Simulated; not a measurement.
# Ge_Si (−1) in a 108-atom cell of SiC (P6_3mc)

One charge state (−1) of a substitutional impurity in SiC (P6_3mc), run in a cell of 108 host atoms with 1 Si taken out and 1 Ge put in.

Main program and level: unnamed code; plane-wave PAW DFT, r2SCAN; relaxation and single points of a defect supercell at fixed charge in a uniform background.

**1. The starting structure**

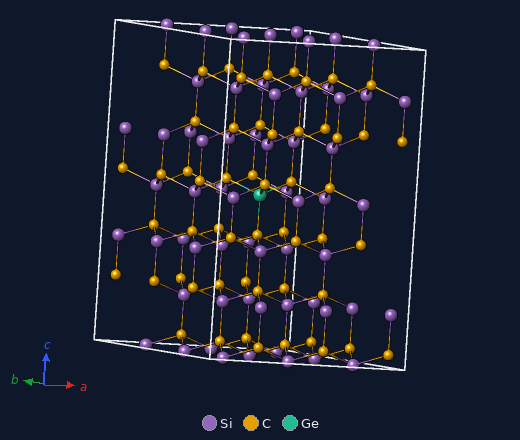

The starting structure, seen slightly off an axis (silicon purple, carbon orange, germanium teal). Some periodic images of atoms are drawn too.

The cell holds 108 atoms: 53 Si, 54 C and 1 Ge. Its edges and angles: a = 9.236 Å, b = 9.236 Å, c = 15.108 Å, α = 90.0°, β = 90.0°, γ = 120.0°. It derives from SiC (space group P6_3mc). Nearest the centre at fractional (0.667, 0.667, 0.500): Ge101 at 0.00 Å, C71 at 1.89 Å, C107 at 1.89 Å, C59 at 1.89 Å, C104 at 1.89 Å, Si77 at 3.08 Å, Si53 at 3.08 Å, Si5 at 3.08 Å. The cell carries charge −1.

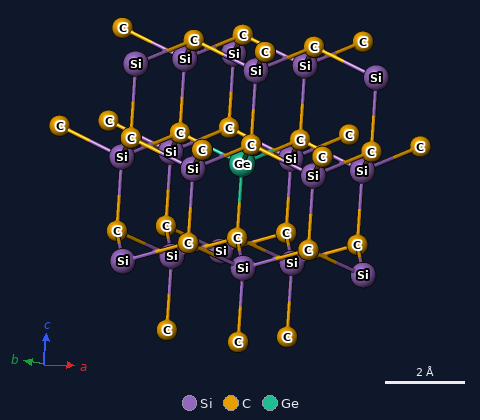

The atoms within 5 Å of the centre.

Screening for the image-charge correction: ε∞ = (7.09, 7.09, 7.35), ε0 = (10.43, 10.43, 10.95), computed on the host (DFPT, PBEsol, on the r2SCAN cell), and a cell off the functional's own equilibrium shifts the ionic part.

The cell's shortest repeat is 9.2 Å.

Spin is on, and the cell's moment is fixed at 1 μB.

**2. Relaxation, r2SCAN**

Random displacements of about 0.05 Å break the site symmetry at the start, so that the relaxation can reach a distorted minimum if there is one. Forces are taken at one point at (¼, ¼, ¼). The cell holds 1 electron more than the neutral one, with a uniform background that keeps it neutral on the whole. The electron count is odd, so at least one spin is unpaired; this run locks the moment at 1 μB.

qm1_M1.relax/input.yaml reads:

```yaml
crystal:
  lattice:
    - [9.23599493, 0.0, 0.0]
    - [-4.61799746, 7.99860624, 0.0]
    - [0.0, 0.0, 15.1078644]
  atoms:
    - { symbol: Si, position: [0.11111111, 0.22222222, 0.8329854] }
    - { symbol: Si, position: [0.22222222, 0.11111111, 0.3329854] }
[... 2 atom lines left out ...]
    - { symbol: Si, position: [0.0, 0.0, 0.49972248] }
[... 2 atom lines left out ...]
    - { symbol: C, position: [0.0, 0.0, 0.37436694] }
[... 2 atom lines left out ...]
    - { symbol: C, position: [0.22222222, 0.11111111, 0.54152848] }
[... 2 atom lines left out ...]
    - { symbol: Si, position: [0.22222222, 0.44444444, 0.3329854] }
    - { symbol: Si, position: [0.22222222, 0.44444444, 0.66650102] }
[... 7 atom lines left out ...]
    - { symbol: C, position: [0.22222222, 0.44444444, 0.54152848] }
[... 5 atom lines left out ...]
    - { symbol: Si, position: [0.0, 0.66666667, 0.49972248] }
[... 2 atom lines left out ...]
    - { symbol: C, position: [0.0, 0.66666667, 0.37436694] }
    - { symbol: C, position: [0.11111111, 0.88888889, 0.70799668] }
[... 1 atom line left out ...]
    - { symbol: C, position: [0.22222222, 0.77777778, 0.54152848] }
[... 5 atom lines left out ...]
    - { symbol: Si, position: [0.33333333, 0.0, 0.49972248] }
[... 3 atom lines left out ...]
    - { symbol: C, position: [0.44444444, 0.22222222, 0.70799668] }
[... 1 atom line left out ...]
    - { symbol: C, position: [0.55555556, 0.11111111, 0.54152848] }
[... 2 atom lines left out ...]
    - { symbol: Si, position: [0.55555556, 0.44444444, 0.3329854] }
    - { symbol: Si, position: [0.55555556, 0.44444444, 0.66650102] }
[... 1 atom line left out ...]
    - { symbol: Si, position: [0.33333333, 0.33333333, 0.49972248] }
[... 2 atom lines left out ...]
    - { symbol: C, position: [0.33333333, 0.33333333, 0.37436694] }
    - { symbol: C, position: [0.44444444, 0.55555556, 0.70799668] }
    - { symbol: C, position: [0.55555556, 0.44444444, 0.20799668] }
    - { symbol: C, position: [0.55555556, 0.44444444, 0.54152848] }
[... 2 atom lines left out ...]
    - { symbol: Si, position: [0.55555556, 0.77777778, 0.3329854] }
    - { symbol: Si, position: [0.55555556, 0.77777778, 0.66650102] }
[... 1 atom line left out ...]
    - { symbol: Si, position: [0.33333333, 0.66666667, 0.49972248] }
[... 2 atom lines left out ...]
    - { symbol: C, position: [0.33333333, 0.66666667, 0.37436694] }
    - { symbol: C, position: [0.44444444, 0.88888889, 0.70799668] }
    - { symbol: C, position: [0.55555556, 0.77777778, 0.20799668] }
    - { symbol: C, position: [0.55555556, 0.77777778, 0.54152848] }
[... 2 atom lines left out ...]
    - { symbol: Si, position: [0.88888889, 0.11111111, 0.3329854] }
    - { symbol: Si, position: [0.88888889, 0.11111111, 0.66650102] }
[... 1 atom line left out ...]
    - { symbol: Si, position: [0.66666667, 0.0, 0.49972248] }
[... 2 atom lines left out ...]
    - { symbol: C, position: [0.66666667, 0.0, 0.37436694] }
[... 2 atom lines left out ...]
    - { symbol: C, position: [0.88888889, 0.11111111, 0.54152848] }
[... 2 atom lines left out ...]
    - { symbol: Si, position: [0.88888889, 0.44444444, 0.3329854] }
    - { symbol: Si, position: [0.88888889, 0.44444444, 0.66650102] }
[... 1 atom line left out ...]
    - { symbol: Si, position: [0.66666667, 0.33333333, 0.49972248] }
[... 2 atom lines left out ...]
    - { symbol: C, position: [0.66666667, 0.33333333, 0.37436694] }
    - { symbol: C, position: [0.77777778, 0.55555556, 0.70799668] }
[... 1 atom line left out ...]
    - { symbol: C, position: [0.88888889, 0.44444444, 0.54152848] }
[... 2 atom lines left out ...]
    - { symbol: Si, position: [0.88888889, 0.77777778, 0.3329854] }
    - { symbol: Si, position: [0.88888889, 0.77777778, 0.66650102] }
[... 1 atom line left out ...]
    - { symbol: Ge, position: [0.66666667, 0.66666667, 0.49972248] }
[... 2 atom lines left out ...]
    - { symbol: C, position: [0.66666667, 0.66666667, 0.37436694] }
    - { symbol: C, position: [0.77777778, 0.88888889, 0.70799668] }
    - { symbol: C, position: [0.88888889, 0.77777778, 0.20799668] }
    - { symbol: C, position: [0.88888889, 0.77777778, 0.54152848] }
    - { symbol: C, position: [0.77777778, 0.88888889, 0.04152848] }
  host:
    repeats: [3, 3, 1]
    atoms:
      - { symbol: Si, position: [0.33333333, 0.66666667, 0.8329854] }
      - { symbol: Si, position: [0.66666667, 0.33333333, 0.3329854] }
      # ... 10 more atoms of the perfect host
total_charge: -1
basis:
  ecutwfc: 500
  xc_grid: 2
hamiltonian:
  xc: r2scan
  pseudopotentials: { kind: paw, paw: { folder: soft_1 } }
kpoints:
  mp_grid: { grid: [1, 1, 1], shift: [0.25, 0.25, 0.25] }
magnetization:
  spin_polarized: true
  initial_magnetization: 1
  spin_locking: { lock_magnetization: hard }
scf:
  occupations: { method: fixed }
  max_iter: 60
output:
  forces: true
  charged_corrections:
    epsilon: [7.09, 7.09, 7.35]
    static_epsilon: [10.43, 10.43, 10.95]
    defect_position: [0.666667, 0.666667, 0.499722]
relax:
  f_tol: 0.02
  max_steps: 80
  random_displacement: { amplitude: 0.05, seed: 9774 }
checkpoint:
  write: "../qm1_M1.relax.run"
  compress: false
  write_wavefunctions: true
  write_every: 100000
```

On the command line:

```bash
dft run input.yaml --threads 4 --pin off --max-ram 15073MiB --backend cpu --events-out ev --progress --plain --runs-dir out
```

Numbers of over 12 decimals in the logs are rounded to 6 here.

Log:

```text
[... repeated set-up lines and file paths are left out, and long positions are rounded to six places ...]
Warning: This run holds its total moment fixed (magnetization.spin_locking.lock_magnetization: hard) and mixes its density by anderson or broyden (scf.mixing.algorithm, typed or taken by auto). [...]
Engine: dft, aarch64-unknown-linux-gnu
Pseudopotentials: kind: paw
Pseudopotential: Si, paw, valence charge 4, recommended cutoff 500 eV (meta_gga), soft_1/Si.paw
Pseudopotential: C, paw, valence charge 4, recommended cutoff 500 eV (meta_gga), soft_1/C.paw
Pseudopotential: Ge, paw, valence charge 14, recommended cutoff 500 eV (meta_gga), soft_1/Ge.paw
Functional definition: r2SCAN
  parameter k0 = 0.174
  parameter k1 = 0.065
  parameter a1 = 4.9479
  exchange = r2scan_x(k0 = k0, k1 = k1, a1 = a1)
  correlation = r2scan_c
Crystal: 108 atoms, lattice volume = 1116.095 Å³
Basis set: ecut = 500 eV, 28399 PW (Γ), exchange–correlation on 144×144×240 points (8 copies of the dense FFT grid, shifted against one another)
Bands: 330, of which v1, the nominal top of the filled ones, is band 222 counted from 1 (221 counted from 0)
Symmetry: 1 space group operations
k-points: 1
Non-local potential: Si, projectors of the file, l = 0: 2, l = 1: 2, l = 2: 1
Non-local potential: C, projectors of the file, l = 0: 2, l = 1: 2, l = 2: 1
Non-local potential: Ge, projectors of the file, l = 0: 2, l = 1: 2, l = 2: 3, l = 3: 1
PAW form: soft (Blöchl's): semilocal exchange-correlation on the pseudo side does not see the compensation charge
PAW frozen core: Si, regenerated for the run's functional (the file was generated under x = pbe(κ = 0.804, μ = 0.219515), c = pbe(β = 0.066725))
PAW frozen core: C, regenerated for the run's functional (the file was generated under x = pbe(κ = 0.804, μ = 0.219515), c = pbe(β = 0.066725))
PAW frozen core: Ge, regenerated for the run's functional (the file was generated under x = pbe(κ = 0.804, μ = 0.219515), c = pbe(β = 0.066725))
PAW one-centre angular grid: Si, 302 points (default); XC on 160 Gauss nodes
PAW one-centre angular grid: C, 302 points (default); XC on 219 of its mesh's 2255 points in the sphere
PAW one-centre angular grid: Ge, 590 points (default); XC on 160 Gauss nodes
Initial density: superposition of atomic densities (chi_scale 0.1, normalization cell)
Starting moments: Σ|m| = 1 μB on 108 of 108 sites
Initial wavefunctions: pseudopotential atomic-orbital guess
Functional: x = r2scan, c = r2scan; τ floored in thin density (d = 2e-4 eV/Å³)
SCF iter   1: F=—  HF=-51854.211887 eV  |F-HF|=—  |Δ(HF+E_count)|=         —  Δρ=7.18e-2 (↑7.12e-2 ↓7.18e-2)  dr2=2.82e2  dr2_τ=7.47e0  dr2_m=4.11e-3  M=1.000 μB ∫|m|=1.001 μB  β_m=1.20  ethr=3.10e-3  ⟨swp⟩=5.0  Hψ=2244  notcnv=0  defer=208
preconditioner: auto → Resta (q_TF=auto, 2.339 Å⁻¹)  ε∞=3.8  [insulator: Δε(μ)=0.080 eV  Ē_g=13.766 eV  n_scr=244 (ndim 8)  ℏωp=23.1 eV  f_vac=0.000  ε∞_Penn≈3.8]
spin=Collinear: Resta preconditioning applied to the charge; magnetization (m = ρ↑ − ρ↓) channel mixes plain (no charge-response kernel on spin).
SCF iter   2: F=—  HF=-51798.716960 eV  |F-HF|=—  |Δ(HF+E_count)|=    5.55e1  Δρ=4.16e-2 (↑4.16e-2 ↓4.16e-2)  dr2=9.21e1  dr2_τ=3.82e-1  dr2_m=1.29e-4  M=1.000 μB ∫|m|=1.092 μB  β_m=1.20  ethr=3.10e-3  ⟨swp⟩=3.0  Hψ=1121  notcnv=0  defer=212  κ⁻¹=1.0e0(r=1)
SCF iter   3: F=—  HF=-51781.574076 eV  |F-HF|=—  |Δ(HF+E_count)|=    1.71e1  Δρ=1.57e-2 (↑1.57e-2 ↓1.57e-2)  dr2=7.58e0  dr2_τ=3.43e-2  dr2_m=1.36e-4  M=1.000 μB ∫|m|=1.169 μB  β_m=1.20  ethr=3.10e-3  ⟨swp⟩=3.0  Hψ=1009  notcnv=0  defer=212  κ⁻¹=6.2e-2(r=2)
SCF iter   4: F=—  HF=-51782.314740 eV  |F-HF|=—  |Δ(HF+E_count)|=   7.41e-1  Δρ=1.04e-2 (↑1.04e-2 ↓1.04e-2)  dr2=2.69e0  dr2_τ=1.47e-2  dr2_m=2.11e-5  M=1.000 μB ∫|m|=1.156 μB  β_m=1.20  ethr=1.71e-3  ⟨swp⟩=3.0  Hψ=932  notcnv=0  defer=213  κ⁻¹=3.3e-3(r=3)
SCF iter   5: F=—  HF=-51782.782561 eV  |F-HF|=—  |Δ(HF+E_count)|=   4.68e-1  Δρ=1.18e-3 (↑1.18e-3 ↓1.11e-3)  dr2=4.54e-2  dr2_τ=7.84e-4  dr2_m=1.19e-4  M=1.000 μB ∫|m|=1.130 μB  β_m=1.20  ethr=6.08e-4  ⟨swp⟩=3.0  Hψ=900  notcnv=0  defer=212  κ⁻¹=4.3e-5(r=4)
SCF iter   6: F=—  HF=-51782.781523 eV  |F-HF|=—  |Δ(HF+E_count)|=   1.04e-3  Δρ=6.66e-4 (↑6.34e-4 ↓6.66e-4)  dr2=1.33e-2  dr2_τ=9.10e-5  dr2_m=5.37e-5  M=1.000 μB ∫|m|=1.141 μB  β_m=1.20  ethr=1.02e-5  ⟨swp⟩=2.0  Hψ=899  notcnv=0  defer=213  κ⁻¹=4.0e-5(r=5)
SCF iter   7: F=—  HF=-51782.784073 eV  |F-HF|=—  |Δ(HF+E_count)|=   2.55e-3  Δρ=3.92e-4 (↑3.86e-4 ↓3.92e-4)  dr2=6.68e-3  dr2_τ=3.25e-5  dr2_m=2.40e-5  M=1.000 μB ∫|m|=1.144 μB  β_m=1.20  ethr=3.01e-6  ⟨swp⟩=2.0  Hψ=899  notcnv=0  defer=213  κ⁻¹=3.7e-6(r=6)
SCF iter   8: F=—  HF=-51782.784439 eV  |F-HF|=—  |Δ(HF+E_count)|=   3.67e-4  Δρ=1.61e-4 (↑1.52e-4 ↓1.61e-4)  dr2=1.84e-3  dr2_τ=4.77e-6  dr2_m=2.47e-5  M=1.000 μB ∫|m|=1.140 μB  β_m=1.20  ethr=1.51e-6  ⟨swp⟩=2.0  Hψ=1107  notcnv=0  defer=213  κ⁻¹=1.7e-6(r=7)
SCF iter   9: F=—  HF=-51782.784744 eV  |F-HF|=—  |Δ(HF+E_count)|=   3.04e-4  Δρ=5.11e-5 (↑5.11e-5 ↓4.97e-5)  dr2=1.75e-4  dr2_τ=4.61e-7  dr2_m=1.23e-6  M=1.000 μB ∫|m|=1.141 μB  β_m=1.20  ethr=4.14e-7  ⟨swp⟩=2.0  Hψ=895  notcnv=0  defer=213  κ⁻¹=3.4e-7(r=8)
[...]
NSCF: frozen V_eff on 1 k-points
the band table was solved once a step of the walk had ended and its energy, with any forces and stress, was formed, with the checks that follow a solve (3560 applications of the Hamiltonian). They found nothing against the state; [...]
iter 1 solved again at ethr=1.08e-12 eV; its pass at ethr=3.10e-3 eV (dr2=4.80e-9 eV) is discarded
SCF iter   1: F=—  HF=-51786.479552 eV  |F-HF|=—  |Δ(HF+E_count)|=         —  Δρ=2.30e-7 (↑2.30e-7 ↓2.16e-7)  dr2=4.78e-9  dr2_τ=8.11e-12  dr2_m=1.01e-10  M=1.000 μB ∫|m|=1.138 μB  β_m=1.20  ethr=1.08e-12  ⟨swp⟩=2.0  Hψ=2151  notcnv=0
SCF iter   2: F=-51786.479552 eV  HF=-51786.479552 eV  |F-HF|=6.55e-10  |Δ(HF+E_count)|=  8.73e-11  Δρ=1.59e-7 (↑1.59e-7 ↓1.48e-7)  dr2=1.75e-9  dr2_τ=3.48e-12  dr2_m=8.23e-12  M=1.000 μB ∫|m|=1.138 μB  ethr=1.08e-12  ⟨swp⟩=2.0  Hψ=1060  notcnv=0
SCF 6 converged in 2 iterations: F = -51786.479552 eV  dr2 = 1.75e-9
NSCF: frozen V_eff on 1 k-points
the band table was solved once a step of the walk had ended and its energy, with any forces and stress, was formed, with the checks that follow a solve (2141 applications of the Hamiltonian). They found nothing against the state; [...]
SCF converged after 2 iterations
Stability not checked: this state was not tested for a lower state beside it, because the mixer in use, unlike msr1, does not test its closes by its own steps (another_mixer; see scf.mixing.algorithm and scf.lower_state_search)
Magnetization: 1.0000 μB (222.0000 up, 221.0000 down)
Absolute magnetization: 1.1417 μB (∫|ρ↑−ρ↓|, with the PAW one-centre terms)
Spin contamination: 0.0007 ħ² per cell (⟨S²⟩ above its minimum at these occupations)
Per-site moments (μB) at R_I (Å): [(0.00149209, 0.776258), (0.00184442, 0.776585), (0.00300676, 0.776673), [... 105 left out ...]
Free energy (F): -51786.479552 eV
Harris-Foulkes:  -51786.479552 eV  (|F-HF|=6.55e-10)
Internal energy: -51786.479552 eV  (E = F + TS)
E sigma→0 (E₀):  -51786.479552 eV
Fermi energy:    12.216277 (↑ 12.216277, ↓ 9.184694) eV
--- Per-component energies (eV) ---
  E_band       = 1249.430955
  E_kinetic    = 7280.914966
  E_local      = -7973.074411  (includes V_loc(G=0)·N_el)
  E_nonlocal   = 2583.869298
  E_hartree    = 3134.316866
  E_xc         = -5502.691574
  E_vxc        = -6396.190842  (∫ρ·V_xc dr)
  E_paw        = -34986.872903  (= ΣΔE_a)
  E_vpaw       = -813.121641  (= ΣTr[D̂ρ^β])
  E_aug_tail   = 0.000777  (compensation charges beyond the density's cutoff)
  E_vtau       = 298.399275  (kinetic-family band-sum trace: ∫τ·v_τ [+ j·A + Jᵃ·Aᵃ] dr)
  E_ewald      = -16316.468066
  E_core_change = -6.474505  (= ΣΔE_core)
  E_smearing   = -0.000000  (= −TS)
  E_closure    = -0.000000  (closes the sum)
  E_deformation_potential = -18.142612  (in the stress; not in F)
  Σ components = -51786.479552   (vs F -51786.479552, Δ=0.00e0)
--- Forces (eV/Å), atoms counted from 1 ---
  atom   1  Si    -0.00867589     0.00645327    -0.00720310
  atom   2  Si     0.00881852    -0.00634230     0.00007093
  [... 2 atoms left out ...]
  atom   5  Si     0.00612691    -0.00558667     0.00792262
  [... 23 atoms left out ...]
  atom  29  Si    -0.00041297     0.00087251     0.00144712
  [... 23 atoms left out ...]
  atom  53  Si     0.00687719    -0.00134575     0.01180552
  [... 5 atoms left out ...]
  atom  59  C      0.00209363     0.00275438    -0.00853762
  [... 5 atoms left out ...]
  atom  65  Si    -0.00929493     0.00221753    -0.00317762
  [... 5 atoms left out ...]
  atom  71  C     -0.00062129    -0.00028018    -0.00213508
  [... 5 atoms left out ...]
  atom  77  Si    -0.00669454     0.00254053    -0.00449778
  [... 23 atoms left out ...]
  atom 101  Ge     0.00225941    -0.00259772     0.00864101
  [... 2 atoms left out ...]
  atom 104  C      0.00130757     0.00285472    -0.00337864
  [... 2 atoms left out ...]
  atom 107  C     -0.00541336    -0.00790470    -0.00810499
  [... 1 atom left out ...]
  max |Σ_I F_I| component: 7.83e-2 eV/Å
--- Charged-cell corrections in eV (Makov–Payne, q = -1.000 e, ε = [10.430, 10.430, 10.950]) ---
  F (periodic)     = -51786.479552  (uncorrected; the corrections below are reported, never added to it)
  E_corr1          = +0.166523  (monopole, q²α_M/2ε̄L, of the cell on which ε is isotropic)
  F Makov-Payne    = -51786.313030  (F + E_corr1; no measured alignment; for a localised charge, not one spread in a band: unchecked)
  no potential alignment in this run, which stands beside a crystal: run the host's input off dft write-host-input, and read the two finished runs by dft place-levels (neither reads a slab, a wire or a sheet, whose cell leaves a vacuum)
--- Band table (eV) ---
  k-point 0 ↑: bands = ["-14.9609", "-14.9563", "-14.9521", "-14.8836", [... 322 left out ...] "18.1526", "18.1779", "18.1939", "18.2726"]
  k-point 0 ↓: bands = ["-14.9598", "-14.9537", "-14.9514", "-14.8824", [... 322 left out ...] "18.1703", "18.1963", "18.2128", "18.2938"]
--- Relaxed structure (5 steps of the walk, 5 accepted, 0 SCFs on fresh bases) ---
  F+E_penalty+E_count = -51786.47955226 eV   max|allowed force component| = 1.905e-2 eV/Å
  atoms:
    - { symbol: Si, position: [0.111820, 0.221221, 0.832762] }
    - { symbol: Si, position: [0.219795, 0.111280, 0.332672] }
    [... 2 atoms left out ...]
    - { symbol: Si, position: [-0.000393, 0.001057, 0.499690] }
    [... 23 atoms left out ...]
    - { symbol: Si, position: [-0.000253, 0.666908, 0.499854] }
    [... 23 atoms left out ...]
    - { symbol: Si, position: [0.330509, 0.331980, 0.499666] }
    [... 5 atoms left out ...]
    - { symbol: C, position: [0.549840, 0.436183, 0.543203] }
    [... 5 atoms left out ...]
    - { symbol: Si, position: [0.330944, 0.666921, 0.499727] }
    [... 5 atoms left out ...]
    - { symbol: C, position: [0.550769, 0.781211, 0.543174] }
    [... 5 atoms left out ...]
    - { symbol: Si, position: [0.664777, 0.000794, 0.499727] }
    [... 23 atoms left out ...]
    - { symbol: Ge, position: [0.665191, 0.666422, 0.499632] }
    [... 2 atoms left out ...]
    - { symbol: C, position: [0.664076, 0.666836, 0.369978] }
    [... 2 atoms left out ...]
    - { symbol: C, position: [0.895500, 0.781789, 0.543223] }
    [... 1 atom left out ...]
```

Wall time 7.2 min (4 threads of Arm Neoverse V1, shared host); peak memory 5.4 GiB; 29 min of CPU time.

Relaxation path:

```tsv
step	energy less that of the first step (eV)	largest force component (eV/Å)
1	0.0000	2.3993
2	-2.7754	1.1820
3	-3.6894	0.0874
4	-3.6940	0.0330
5	-3.6948	0.0190
```

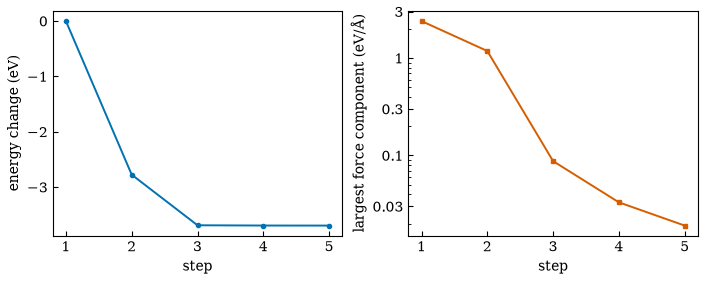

Energy and largest force along the relaxation.

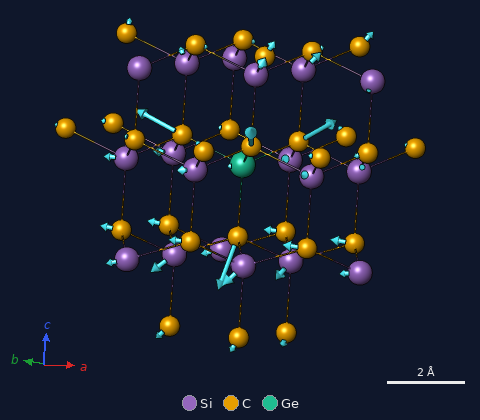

Displacements in the relaxation from the typed sites near the centre, exaggerated, the mean shift taken out; the longest in the cell stands for 0.07 Å.

The atoms that moved most (Å, from the sites as typed, ahead of the random displacement, the mean shift of all atoms taken out):

```tsv
atom	dx	dy	dz	length
C104	-0.019	0.005	-0.066	0.069
C59	-0.009	-0.062	0.025	0.068
C71	-0.054	0.031	0.025	0.068
C107	0.048	0.036	0.026	0.065
Si62	-0.021	0.007	-0.019	0.030
Si50	-0.018	-0.002	-0.019	0.026
C43	0.022	-0.006	0.009	0.024
C92	-0.023	0.006	0.002	0.024
```

The largest force component ends at 0.0190 eV/Å, within the tolerance of 0.02 eV/Å. The energy fell by 3.69 eV, counted from the randomly displaced start.

Neighbours of Ge101 at the end:

```tsv
atom	distance (Å)
C71	1.948
C59	1.956
C107	1.956
C104	1.959
Si29	3.088
Si89	3.089
Si65	3.089
Si5	3.090
Si53	3.090
Si77	3.090
Si63	3.093
Si98	3.097
Si50	3.100
Si51	3.106
Si62	3.107
Si99	3.109
```

[end of part 1 of 2]

[Logs are printed without paths, hosts, clocks, repeated set-up lines and the standing remarks that a program may print on its own settings, such as how far it seeks lower states.]

[Hosts, paths, dates, database ids (printed as entryN), source tags and the programs' standing remarks are cut or masked in the printed files.]

[A defect's name tells the site on which it was built; relaxed atoms can leave that site.]

[For some hosts the program warned that the k-mesh of the response run may be too coarse for force constants and the static dielectric constant; such warnings are not shown here.]
